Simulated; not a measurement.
# 1T-CdI₂ monolayer compressed by 3 %: density of states by element and shell

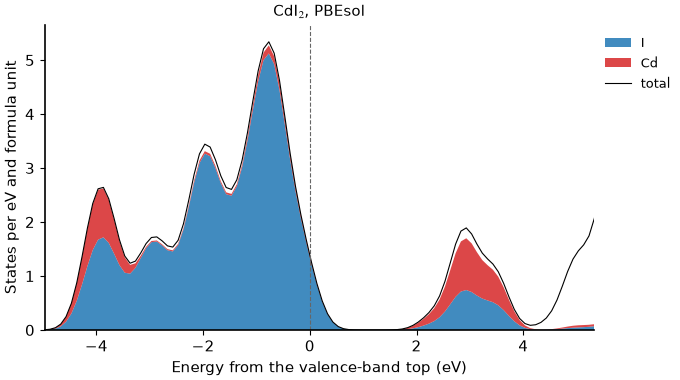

1T-CdI₂ monolayer compressed by 3 %, a = 4.117 Å in the plane. Computed with PBEsol (a plane-wave cutoff of 420 eV and 6 × 6 × 1 k-points). The curves are smoothed (Gaussian, σ = 0.24 eV). Zero is the top of the valence band. Much of the empty weight without a curve is what the projection leaves unassigned; the run counts them as Cd 5p, though other empty shells have a part in them.

At the top of the valence band, within 1 eV of its edge, the states are almost purely I 5p (96 %). A gap of 2.3 eV follows; the lowest empty states (up to 1.5 eV above the edge) are a mix of Cd 5s (50 %) and I 5p (38 %). The upper valence band spans 4.4 eV and holds 12 electrons per formula unit.

PBEsol as a rule gives too small a gap. Spin–orbit coupling is left out; with I it would split and shift some states.

The run (SCF, states at listed k-points and DOS, PBEsol, CdI2, 3 atoms, k-mesh 6×6×1, cutoff 420 eV) took 14 s on 4 threads of Intel Xeon at 2.50GHz (Skylake/Cascade Lake), shared host.
